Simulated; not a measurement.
# MgO (Fm-3m): N_i (void), q = −1

How does the lattice of MgO (Fm-3m) respond to N_i (void) at charge −1, and which states lie at the filling edge? The model is a cell of 54 host atoms with 1 N put in.

Main program and level: unnamed code; plane-wave PAW DFT, r2SCAN; relaxation and single points of a defect supercell at fixed charge in a uniform background.

In doubt: warnings of the run leave room for a lower electronic state, so energies may not be the lowest and differences between runs may mislead.

## (1) Set-up

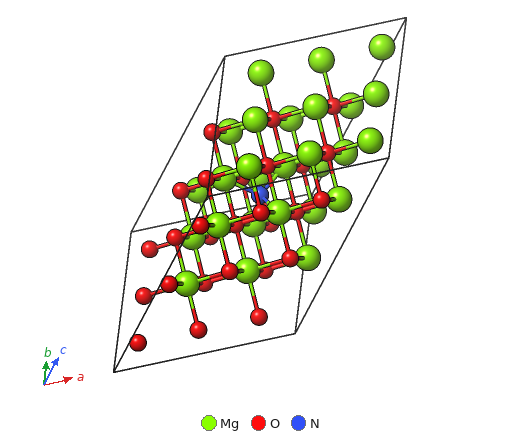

The cell as given, from a free direction (magnesium green, oxygen red, nitrogen blue). Bonds to atoms that aren't drawn are left out.

The cell holds 55 atoms: 27 Mg, 27 O and 1 N. Its edges and angles: a = 8.925 Å, b = 8.925 Å, c = 8.925 Å, α = 60.0°, β = 60.0°, γ = 60.0°. It derives from MgO (space group Fm-3m). Nearest the centre at fractional (0.250, 0.250, 0.917): N55 at 0.00 Å, Mg25 at 1.82 Å, O2 at 1.82 Å, Mg19 at 1.82 Å, O24 at 1.82 Å, O12 at 1.82 Å, Mg7 at 1.82 Å, Mg29 at 1.82 Å. The cell carries charge −1.

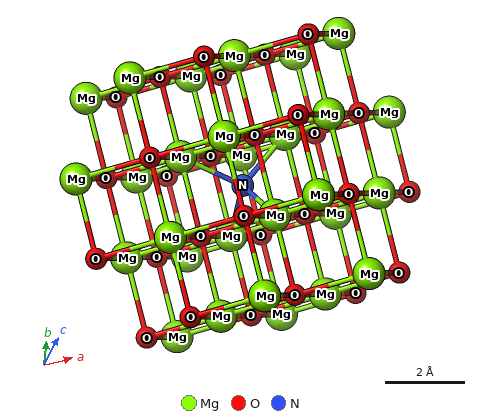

The atoms within 5 Å of the centre.

The host's dielectric constants go in as inputs: 3.24 for the electrons alone, 10.37 with the ions, from a response run on this crystal (DFPT, PBEsol) at that run's own cell.

The cell's shortest repeat is 8.9 Å.

## (2) Relaxing the atoms, r2SCAN

Random displacements of about 0.05 Å break the site symmetry at the start, so that the relaxation can reach a distorted minimum if there is one. Forces are taken at one point at (¼, ¼, ¼). The cell holds 1 electron more than the neutral one, with a uniform background that keeps it neutral on the whole.

qm1.relax/input.yaml reads:

```yaml
crystal:
  lattice:
    - [0.0, 6.31124291, 6.31124291]
    - [6.31124291, 0.0, 6.31124291]
    - [6.31124291, 6.31124291, 0.0]
  atoms:
    - { symbol: Mg, position: [0.0, 0.0, 0.0] }
    - { symbol: O, position: [0.16666667, 0.16666667, 0.16666667] }
    - { symbol: Mg, position: [0.0, 0.0, 0.33333333] }
    - { symbol: O, position: [0.16666667, 0.16666667, 0.5] }
    - { symbol: Mg, position: [0.0, 0.0, 0.66666667] }
    - { symbol: O, position: [0.16666667, 0.16666667, 0.83333333] }
    - { symbol: Mg, position: [0.0, 0.33333333, 0.0] }
    - { symbol: O, position: [0.16666667, 0.5, 0.16666667] }
    - { symbol: Mg, position: [0.0, 0.33333333, 0.33333333] }
    - { symbol: O, position: [0.16666667, 0.5, 0.5] }
    - { symbol: Mg, position: [0.0, 0.33333333, 0.66666667] }
    - { symbol: O, position: [0.16666667, 0.5, 0.83333333] }
    - { symbol: Mg, position: [0.0, 0.66666667, 0.0] }
    - { symbol: O, position: [0.16666667, 0.83333333, 0.16666667] }
    - { symbol: Mg, position: [0.0, 0.66666667, 0.33333333] }
    - { symbol: O, position: [0.16666667, 0.83333333, 0.5] }
    - { symbol: Mg, position: [0.0, 0.66666667, 0.66666667] }
    - { symbol: O, position: [0.16666667, 0.83333333, 0.83333333] }
    - { symbol: Mg, position: [0.33333333, 0.0, 0.0] }
    - { symbol: O, position: [0.5, 0.16666667, 0.16666667] }
    - { symbol: Mg, position: [0.33333333, 0.0, 0.33333333] }
    - { symbol: O, position: [0.5, 0.16666667, 0.5] }
    - { symbol: Mg, position: [0.33333333, 0.0, 0.66666667] }
    - { symbol: O, position: [0.5, 0.16666667, 0.83333333] }
    - { symbol: Mg, position: [0.33333333, 0.33333333, 0.0] }
    - { symbol: O, position: [0.5, 0.5, 0.16666667] }
    - { symbol: Mg, position: [0.33333333, 0.33333333, 0.33333333] }
    - { symbol: O, position: [0.5, 0.5, 0.5] }
    - { symbol: Mg, position: [0.33333333, 0.33333333, 0.66666667] }
    - { symbol: O, position: [0.5, 0.5, 0.83333333] }
    - { symbol: Mg, position: [0.33333333, 0.66666667, 0.0] }
    - { symbol: O, position: [0.5, 0.83333333, 0.16666667] }
    - { symbol: Mg, position: [0.33333333, 0.66666667, 0.33333333] }
    - { symbol: O, position: [0.5, 0.83333333, 0.5] }
    - { symbol: Mg, position: [0.33333333, 0.66666667, 0.66666667] }
    - { symbol: O, position: [0.5, 0.83333333, 0.83333333] }
    - { symbol: Mg, position: [0.66666667, 0.0, 0.0] }
    - { symbol: O, position: [0.83333333, 0.16666667, 0.16666667] }
    - { symbol: Mg, position: [0.66666667, 0.0, 0.33333333] }
    - { symbol: O, position: [0.83333333, 0.16666667, 0.5] }
    - { symbol: Mg, position: [0.66666667, 0.0, 0.66666667] }
    - { symbol: O, position: [0.83333333, 0.16666667, 0.83333333] }
    - { symbol: Mg, position: [0.66666667, 0.33333333, 0.0] }
    - { symbol: O, position: [0.83333333, 0.5, 0.16666667] }
    - { symbol: Mg, position: [0.66666667, 0.33333333, 0.33333333] }
    - { symbol: O, position: [0.83333333, 0.5, 0.5] }
    - { symbol: Mg, position: [0.66666667, 0.33333333, 0.66666667] }
    - { symbol: O, position: [0.83333333, 0.5, 0.83333333] }
    - { symbol: Mg, position: [0.66666667, 0.66666667, 0.0] }
    - { symbol: O, position: [0.83333333, 0.83333333, 0.16666667] }
    - { symbol: Mg, position: [0.66666667, 0.66666667, 0.33333333] }
    - { symbol: O, position: [0.83333333, 0.83333333, 0.5] }
    - { symbol: Mg, position: [0.66666667, 0.66666667, 0.66666667] }
    - { symbol: O, position: [0.83333333, 0.83333333, 0.83333333] }
    - { symbol: "N", position: [0.25, 0.25, 0.916667] }
  host:
    repeats: [3, 3, 3]
    atoms:
      - { symbol: Mg, position: [0.0, 0.0, 0.0] }
      - { symbol: O, position: [0.5, 0.5, 0.5] }
total_charge: -1
basis:
  ecutwfc: 500
  xc_grid: 2
hamiltonian:
  xc: r2scan
  pseudopotentials: { kind: paw, paw: { folder: soft_1 } }
kpoints:
  mp_grid: { grid: [1, 1, 1], shift: [0.25, 0.25, 0.25] }
scf:
  occupations: { method: fixed }
  max_iter: 80
output:
  forces: true
  charged_corrections:
    epsilon: 3.24
    static_epsilon: 10.37
    defect_position: [0.25, 0.25, 0.916667]
relax:
  f_tol: 0.02
  max_steps: 80
  random_displacement: { amplitude: 0.05, seed: 9598 }
checkpoint:
  write: "../qm1.relax.run"
  compress: false
  write_wavefunctions: true
  write_every: 100000
```

Command:

```
> dft run input.yaml --threads 4 --pin off --max-ram 7536MiB --backend cpu --events-out ev --progress --plain --runs-dir out
```

Numbers of over 12 decimals in the logs are rounded to 6 here.

The program printed:

```text
[... repeated set-up lines and file paths are left out, and long positions are rounded to six places ...]
Engine: dft, aarch64-unknown-linux-gnu
Pseudopotentials: kind: paw
Pseudopotential: Mg, paw, valence charge 10, recommended cutoff 500 eV (meta_gga), soft_1/Mg.paw
Pseudopotential: O, paw, valence charge 6, recommended cutoff 500 eV (meta_gga), soft_1/O.paw
Pseudopotential: N, paw, valence charge 5, recommended cutoff 500 eV (meta_gga), soft_1/N.paw
Functional definition: r2SCAN
  parameter k0 = 0.174
  parameter k1 = 0.065
  parameter a1 = 4.9479
  exchange = r2scan_x(k0 = k0, k1 = k1, a1 = a1)
  correlation = r2scan_c
Crystal: 55 atoms, lattice volume = 502.776 Å³
Basis set: ecut = 500 eV, 12675 PW (Γ), exchange–correlation on 144×144×144 points (8 copies of the dense FFT grid, shifted against one another)
Bands: 274, of which v1, the nominal top of the filled ones, is band 219 counted from 1 (218 counted from 0)
Symmetry: 1 space group operations
k-points: 1
Non-local potential: Mg, projectors of the file, l = 0: 3, l = 1: 2, l = 2: 1
Non-local potential: O, projectors of the file, l = 0: 2, l = 1: 2, l = 2: 1
Non-local potential: N, projectors of the file, l = 0: 2, l = 1: 2, l = 2: 1
PAW form: soft (Blöchl's): semilocal exchange-correlation on the pseudo side does not see the compensation charge
PAW frozen core: Mg, regenerated for the run's functional (the file was generated under x = pbe(κ = 0.804, μ = 0.219515), c = pbe(β = 0.066725))
PAW frozen core: O, regenerated for the run's functional (the file was generated under x = pbe(κ = 0.804, μ = 0.219515), c = pbe(β = 0.066725))
PAW frozen core: N, regenerated for the run's functional (the file was generated under x = pbe(κ = 0.804, μ = 0.219515), c = pbe(β = 0.066725))
PAW one-centre angular grid: Mg, 302 points (default); XC on 224 Gauss nodes
PAW one-centre angular grid: O, 302 points (default); XC on 160 Gauss nodes
PAW one-centre angular grid: N, 302 points (default); XC on 160 Gauss nodes
Initial density: superposition of atomic densities (chi_scale 0.1, normalization cell, long waves kept (reshape's long-wave potential 0.17 eV rms))
Initial wavefunctions: pseudopotential atomic-orbital guess
Functional: x = r2scan, c = r2scan; τ floored in thin density (d = 2e-4 eV/Å³)
SCF iter   1: F=—  HF=-67799.416951 eV  |F-HF|=—  |Δ(HF+E_count)|=         —  Δρ=8.66e-2  dr2=2.48e1  dr2_τ=2.97e0  ethr=3.10e-3  ⟨swp⟩=5.0  Hψ=784  notcnv=0  defer=53
preconditioner: auto → Resta (q_TF=auto, 2.666 Å⁻¹)  ε∞=3.1  [insulator: Δε(μ)=0.123 eV  Ē_g=17.022 eV  n_scr=168 (ndim 8)  ℏωp=24.7 eV  f_vac=0.000  ε∞_Penn≈3.1]
SCF iter   2: F=—  HF=-67805.472352 eV  |F-HF|=—  |Δ(HF+E_count)|=    6.06e0  Δρ=5.22e-2  dr2=7.90e0  dr2_τ=8.12e-1  ethr=3.10e-3  ⟨swp⟩=4.0  Hψ=495  notcnv=0  defer=49
SCF iter   3: F=—  HF=-67808.135104 eV  |F-HF|=—  |Δ(HF+E_count)|=    2.66e0  Δρ=4.05e-2  dr2=5.06e0  dr2_τ=5.00e-1  ethr=1.80e-3  ⟨swp⟩=3.0  Hψ=381  notcnv=0  defer=53
SCF iter   4: F=—  HF=-67808.600804 eV  |F-HF|=—  |Δ(HF+E_count)|=   4.66e-1  Δρ=2.51e-2  dr2=1.63e0  dr2_τ=1.37e-1  ethr=1.15e-3  ⟨swp⟩=2.0  Hψ=380  notcnv=0  defer=53
SCF iter   5: F=—  HF=-67808.825087 eV  |F-HF|=—  |Δ(HF+E_count)|=   2.24e-1  Δρ=3.08e-2  dr2=2.13e0  dr2_τ=1.67e-1  ethr=3.73e-4  ⟨swp⟩=2.0  Hψ=339  notcnv=0  defer=53
SCF iter   6: F=—  HF=-67808.775794 eV  |F-HF|=—  |Δ(HF+E_count)|=   4.93e-2  Δρ=2.62e-2  dr2=1.52e0  dr2_τ=6.01e-2  ethr=3.73e-4  ⟨swp⟩=2.0  Hψ=229  notcnv=0  defer=53
SCF iter   7: F=—  HF=-67808.730518 eV  |F-HF|=—  |Δ(HF+E_count)|=   4.53e-2  Δρ=2.42e-2  dr2=1.30e0  dr2_τ=6.94e-2  ethr=3.47e-4  ⟨swp⟩=2.0  Hψ=294  notcnv=0  defer=49
SCF iter   8: F=—  HF=-67808.724033 eV  |F-HF|=—  |Δ(HF+E_count)|=   6.48e-3  Δρ=2.14e-2  dr2=8.39e-1  dr2_τ=4.72e-2  ethr=2.96e-4  ⟨swp⟩=2.0  Hψ=228  notcnv=0  defer=47
SCF iter   9: F=—  HF=-67808.721542 eV  |F-HF|=—  |Δ(HF+E_count)|=   2.49e-3  Δρ=1.99e-2  dr2=7.44e-1  dr2_τ=2.48e-2  ethr=1.92e-4  ⟨swp⟩=2.0  Hψ=228  notcnv=0  defer=47
SCF iter  10: F=—  HF=-67808.710792 eV  |F-HF|=—  |Δ(HF+E_count)|=   1.08e-2  Δρ=1.22e-2  dr2=3.37e-1  dr2_τ=2.16e-2  ethr=1.70e-4  ⟨swp⟩=2.0  Hψ=228  notcnv=0  defer=47
SCF iter  11: F=—  HF=-67808.726690 eV  |F-HF|=—  |Δ(HF+E_count)|=   1.59e-2  Δρ=2.41e-2  dr2=1.25e0  dr2_τ=8.26e-2  ethr=7.69e-5  ⟨swp⟩=2.0  Hψ=232  notcnv=0  defer=53  recentre
SCF iter  12: F=—  HF=-67808.709784 eV  |F-HF|=—  |Δ(HF+E_count)|=   1.69e-2  Δρ=7.00e-3  dr2=9.23e-2  dr2_τ=4.90e-3  ethr=7.69e-5  ⟨swp⟩=2.0  Hψ=232  notcnv=0  defer=52
SCF iter  13: F=—  HF=-67808.713069 eV  |F-HF|=—  |Δ(HF+E_count)|=   3.29e-3  Δρ=1.46e-2  dr2=4.76e-1  dr2_τ=2.40e-2  ethr=2.11e-5  ⟨swp⟩=2.0  Hψ=230  notcnv=0  defer=50  recentre
SCF iter  14: F=—  HF=-67808.709974 eV  |F-HF|=—  |Δ(HF+E_count)|=   3.10e-3  Δρ=6.13e-3  dr2=8.39e-2  dr2_τ=4.44e-3  ethr=2.11e-5  ⟨swp⟩=2.0  Hψ=228  notcnv=0  defer=47
SCF iter  15: F=—  HF=-67808.709641 eV  |F-HF|=—  |Δ(HF+E_count)|=   3.33e-4  Δρ=2.23e-3  dr2=1.10e-2  dr2_τ=1.39e-3  ethr=1.92e-5  ⟨swp⟩=2.0  Hψ=228  notcnv=0  defer=47
SCF iter  16: F=—  HF=-67808.709865 eV  |F-HF|=—  |Δ(HF+E_count)|=   2.24e-4  Δρ=4.48e-3  dr2=4.30e-2  dr2_τ=1.48e-3  ethr=2.51e-6  ⟨swp⟩=2.0  Hψ=228  notcnv=0  defer=47  recentre
SCF iter  17: F=—  HF=-67808.709666 eV  |F-HF|=—  |Δ(HF+E_count)|=   2.00e-4  Δρ=1.12e-3  dr2=2.42e-3  dr2_τ=1.68e-4  ethr=2.51e-6  ⟨swp⟩=1.0  Hψ=227  notcnv=0  defer=47
SCF iter  18: F=—  HF=-67808.710333 eV  |F-HF|=—  |Δ(HF+E_count)|=   6.67e-4  Δρ=3.05e-3  dr2=2.06e-2  dr2_τ=1.05e-3  ethr=5.52e-7  ⟨swp⟩=1.0  Hψ=274  notcnv=0  defer=47  recentre
SCF iter  19: F=—  HF=-67808.710258 eV  |F-HF|=—  |Δ(HF+E_count)|=   7.48e-5  Δρ=1.57e-3  dr2=5.06e-3  dr2_τ=1.85e-4  ethr=5.52e-7  ⟨swp⟩=1.0  Hψ=227  notcnv=0  defer=47
SCF iter  20: F=—  HF=-67808.710241 eV  |F-HF|=—  |Δ(HF+E_count)|=   1.75e-5  Δρ=8.30e-4  dr2=1.33e-3  dr2_τ=8.87e-5  ethr=5.52e-7  ⟨swp⟩=1.0  Hψ=227  notcnv=0  defer=47
SCF iter  21: F=—  HF=-67808.710244 eV  |F-HF|=—  |Δ(HF+E_count)|=   3.51e-6  Δρ=8.59e-4  dr2=1.39e-3  dr2_τ=4.35e-5  ethr=3.04e-7  ⟨swp⟩=1.0  Hψ=227  notcnv=0  defer=47
SCF iter  22: F=—  HF=-67808.710243 eV  |F-HF|=—  |Δ(HF+E_count)|=   9.48e-7  Δρ=7.82e-4  dr2=1.19e-3  dr2_τ=7.21e-5  ethr=3.04e-7  ⟨swp⟩=1.0  Hψ=227  notcnv=0  defer=47
SCF iter  23: F=—  HF=-67808.710242 eV  |F-HF|=—  |Δ(HF+E_count)|=   1.64e-6  Δρ=8.72e-4  dr2=1.43e-3  dr2_τ=3.53e-5  ethr=2.71e-7  ⟨swp⟩=1.0  Hψ=227  notcnv=0  defer=47
SCF iter  24: F=—  HF=-67808.710239 eV  |F-HF|=—  |Δ(HF+E_count)|=   2.72e-6  Δρ=5.34e-4  dr2=6.26e-4  dr2_τ=4.02e-5  ethr=2.71e-7  ⟨swp⟩=1.0  Hψ=227  notcnv=0  defer=47
[...]
relax step   7: F+E_penalty+E_count = -67820.53795968 eV  Δ(F+E_penalty+E_count) = -3.987e-1 eV  max|allowed force component| = 5.654e-1 eV/Å  Δτ_max = 0.2000 Å  (8 SCF iters, accepted)
relax step   8: F+E_penalty+E_count = -67820.87758757 eV  Δ(F+E_penalty+E_count) = -3.396e-1 eV  max|allowed force component| = 5.603e-1 eV/Å  Δτ_max = 0.1940 Å  (8 SCF iters, accepted)
relax step   9: F+E_penalty+E_count = -67820.79407492 eV  Δ(F+E_penalty+E_count) = +8.351e-2 eV  max|allowed force component| = 2.187e0 eV/Å  Δτ_max = 0.2000 Å  (8 SCF iters, rejected (line search))
relax step  10: F+E_penalty+E_count = -67821.01702266 eV  Δ(F+E_penalty+E_count) = -1.394e-1 eV  max|allowed force component| = 3.912e-1 eV/Å  Δτ_max = 0.1000 Å  (9 SCF iters, accepted)
relax step  11: F+E_penalty+E_count = -67821.09033347 eV  Δ(F+E_penalty+E_count) = -7.331e-2 eV  max|allowed force component| = 4.344e-1 eV/Å  Δτ_max = 0.1000 Å  (8 SCF iters, accepted)
relax step  12: F+E_penalty+E_count = -67821.15505254 eV  Δ(F+E_penalty+E_count) = -6.472e-2 eV  max|allowed force component| = 2.195e-1 eV/Å  Δτ_max = 0.1500 Å  (8 SCF iters, accepted)
relax step  13: F+E_penalty+E_count = -67821.17169307 eV  Δ(F+E_penalty+E_count) = -1.664e-2 eV  max|allowed force component| = 1.020e-1 eV/Å  Δτ_max = 0.0718 Å  (7 SCF iters, accepted)
relax step  14: F+E_penalty+E_count = -67821.16778736 eV  Δ(F+E_penalty+E_count) = +3.906e-3 eV  max|allowed force component| = 1.375e-1 eV/Å  Δτ_max = 0.0827 Å  (8 SCF iters, rejected (line search))
relax step  15: F+E_penalty+E_count = -67821.17534224 eV  Δ(F+E_penalty+E_count) = -3.649e-3 eV  max|allowed force component| = 3.073e-2 eV/Å  Δτ_max = 0.0414 Å  (7 SCF iters, accepted)
relax step  16: F+E_penalty+E_count = -67821.17500708 eV  Δ(F+E_penalty+E_count) = +3.352e-4 eV  max|allowed force component| = 3.410e-2 eV/Å  Δτ_max = 0.0293 Å  (7 SCF iters, rejected (line search))
SCF iter   1: F=—  HF=-67821.174461 eV  |F-HF|=—  |Δ(HF+E_count)|=         —  Δρ=9.40e-4  dr2=1.80e-3  dr2_τ=1.31e-2  ethr=4.46e-6  ⟨swp⟩=5.0  Hψ=509  notcnv=0  defer=53
SCF iter   2: F=—  HF=-67821.175081 eV  |F-HF|=—  |Δ(HF+E_count)|=   6.20e-4  Δρ=5.18e-4  dr2=5.85e-4  dr2_τ=2.51e-5  ethr=4.11e-7  ⟨swp⟩=2.0  Hψ=426  notcnv=0  defer=53
SCF iter   3: F=—  HF=-67821.175126 eV  |F-HF|=—  |Δ(HF+E_count)|=   4.51e-5  Δρ=9.56e-5  dr2=2.98e-5  dr2_τ=7.32e-6  ethr=1.34e-7  ⟨swp⟩=2.0  Hψ=427  notcnv=0  defer=48
SCF iter   4: F=—  HF=-67821.175734 eV  |F-HF|=—  |Δ(HF+E_count)|=   6.08e-4  Δρ=3.56e-5  dr2=2.88e-6  dr2_τ=4.58e-7  ethr=6.80e-9  ⟨swp⟩=2.0  Hψ=339  notcnv=0  defer=46
SCF iter   5: F=—  HF=-67821.175736 eV  |F-HF|=—  |Δ(HF+E_count)|=   1.80e-6  Δρ=1.30e-5  dr2=5.07e-7  dr2_τ=5.02e-8  ethr=6.57e-10  ⟨swp⟩=2.0  Hψ=360  notcnv=0  defer=46
SCF iter   6: F=-67821.175736 eV  HF=-67821.175736 eV  |F-HF|=9.47e-9  |Δ(HF+E_count)|=   2.63e-7  Δρ=2.83e-6  dr2=2.30e-8  dr2_τ=3.07e-9  ethr=2.28e-11  ⟨swp⟩=4.0  Hψ=916  notcnv=0
SCF 17 converged in 6 iterations: F = -67821.175736 eV  dr2 = 2.30e-8
relax step  17: F+E_penalty+E_count = -67821.17573581 eV  Δ(F+E_penalty+E_count) = -3.936e-4 eV  max|allowed force component| = 1.214e-2 eV/Å  Δτ_max = 0.0146 Å  (6 SCF iters, accepted)
NSCF: frozen V_eff on 1 k-points
the band table was solved once a step of the walk had ended and its energy, with any forces and stress, was formed, with the checks that follow a solve (1111 applications of the Hamiltonian). They found nothing against the state; [...]
iter 1 solved again at ethr=5.23e-12 eV; its pass at ethr=3.10e-3 eV (dr2=2.29e-8 eV) is discarded
SCF iter   1: F=—  HF=-67821.175736 eV  |F-HF|=—  |Δ(HF+E_count)|=         —  Δρ=2.82e-6  dr2=2.30e-8  dr2_τ=3.07e-9  ethr=5.23e-12  ⟨swp⟩=1.0  Hψ=764  notcnv=0
SCF iter   2: F=-67821.175736 eV  HF=-67821.175736 eV  |F-HF|=4.07e-10  |Δ(HF+E_count)|=  2.47e-10  Δρ=1.07e-6  dr2=2.68e-9  dr2_τ=5.56e-10  ethr=5.23e-12  ⟨swp⟩=3.0  Hψ=608  notcnv=0
SCF 18 converged in 2 iterations: F = -67821.175736 eV  dr2 = 2.68e-9
NSCF: frozen V_eff on 1 k-points
the band table was solved once a step of the walk had ended and its energy, with any forces and stress, was formed, with the checks that follow a solve (806 applications of the Hamiltonian). They found nothing against the state; [...]
SCF converged after 2 iterations
Free energy (F): -67821.175736 eV
Harris-Foulkes:  -67821.175736 eV  (|F-HF|=4.07e-10)
Internal energy: -67821.175736 eV  (E = F + TS)
E sigma→0 (E₀):  -67821.175736 eV
Fermi energy:    10.503177 eV
--- Per-component energies (eV) ---
  E_band       = -8352.273361
  E_kinetic    = 6768.650794
  E_local      = -45794.454497  (includes V_loc(G=0)·N_el)
  E_nonlocal   = 6700.062201
  E_hartree    = 15232.267193
  E_xc         = -2738.652489
  E_vxc        = -3942.824420  (∫ρ·V_xc dr)
  E_paw        = -12797.111766  (= ΣΔE_a)
  E_vpaw       = -2798.760624  (= ΣTr[D̂ρ^β])
  E_aug_tail   = 0.007361  (compensation charges beyond the density's cutoff)
  E_vtau       = 250.511442  (kinetic-family band-sum trace: ∫τ·v_τ [+ j·A + Jᵃ·Aᵃ] dr)
  E_ewald      = -35190.344939
  E_core_change = -1.599593  (= ΣΔE_core)
  E_smearing   = -0.000000  (= −TS)
  E_closure    = -0.000000  (closes the sum)
  E_deformation_potential = -18.556126  (in the stress; not in F)
  Σ components = -67821.175736   (vs F -67821.175736, Δ=0.00e0)
--- Forces (eV/Å), atoms counted from 1 ---
  atom   1  Mg    -0.00411171     0.00350408     0.00078369
  atom   2  O     -0.00323482    -0.00124062     0.00177969
  [... 3 atoms left out ...]
  atom   6  O      0.00747424     0.01195505     0.01025909
  atom   7  Mg     0.00393959    -0.00102940    -0.00124487
  atom   8  O      0.00037443    -0.00127008    -0.00069808
  [... 3 atoms left out ...]
  atom  12  O     -0.00304647     0.00159919    -0.00103534
  [... 6 atoms left out ...]
  atom  19  Mg    -0.00192432    -0.00171706    -0.00200803
  [... 4 atoms left out ...]
  atom  24  O     -0.00008254    -0.00625595    -0.00611784
  atom  25  Mg     0.00228609    -0.00059193    -0.00030363
  [... 3 atoms left out ...]
  atom  29  Mg    -0.00153022    -0.00208927    -0.00132128
  [... 25 atoms left out ...]
  atom  55  N     -0.00375522    -0.00170308    -0.00238379
  max |Σ_I F_I| component: 1.27e-2 eV/Å
--- Charged-cell corrections in eV (Makov–Payne, q = -1.000 e, ε = 10.370) ---
  F (periodic)     = -67821.175736  (uncorrected; the corrections below are reported, never added to it)
  E_corr1          = +0.252188  (monopole, q²α_M/2εL)
  F Makov-Payne    = -67820.923548  (F + E_corr1; no measured alignment; for a localised charge, not one spread in a band: unchecked)
  no potential alignment in this run, which stands beside a crystal: run the host's input off dft write-host-input, and read the two finished runs by dft place-levels (neither reads a slab, a wire or a sheet, whose cell leaves a vacuum)
--- Band table (eV) ---
  k-point 0: bands = ["-67.3380", "-67.3314", "-67.2093", "-67.2034", [... 266 left out ...] "21.4546", "21.5792", "21.5908", "21.6751"]
--- Relaxed structure (17 steps of the walk, 14 accepted, 0 SCFs on fresh bases) ---
  F+E_penalty+E_count = -67821.17573581 eV   max|allowed force component| = 1.214e-2 eV/Å
  atoms:
    - { symbol: Mg, position: [-0.009979, -0.020219, 0.022517] }
    - { symbol: O, position: [0.170064, 0.164079, 0.178620] }
    [... 3 atoms left out ...]
    - { symbol: O, position: [0.064477, 0.173167, 0.841136] }
    - { symbol: Mg, position: [0.015525, 0.322550, -0.009506] }
    - { symbol: O, position: [0.168851, 0.500923, 0.168844] }
    [... 3 atoms left out ...]
    - { symbol: O, position: [0.170058, 0.510692, 0.832003] }
    [... 6 atoms left out ...]
    - { symbol: Mg, position: [0.347493, -0.011830, 0.014181] }
    [... 4 atoms left out ...]
    - { symbol: O, position: [0.510686, 0.167120, 0.835047] }
    - { symbol: Mg, position: [0.336247, 0.331684, -0.000408] }
    [... 3 atoms left out ...]
    - { symbol: Mg, position: [0.347512, 0.346231, 0.656114] }
    [... 25 atoms left out ...]
    - { symbol: N, position: [0.234561, 0.165137, 0.833065] }
```

Elapsed: 3.6 min, on 4 threads of Arm Neoverse V2, shared host; peak memory 1.5 GiB.

[end of part 1 of 2]

[Logs are printed without paths, hosts, clocks, repeated set-up lines and the standing remarks that a program may print on its own settings, such as how far it seeks lower states.]

[Hosts, paths, dates, database ids (printed as entryN), source tags and the programs' standing remarks are cut or masked in the printed files.]

[A defect's name tells the site on which it was built; relaxed atoms can leave that site.]

[For some hosts the program warned that the k-mesh of the response run may be too coarse for force constants and the static dielectric constant; such warnings are not shown here.]
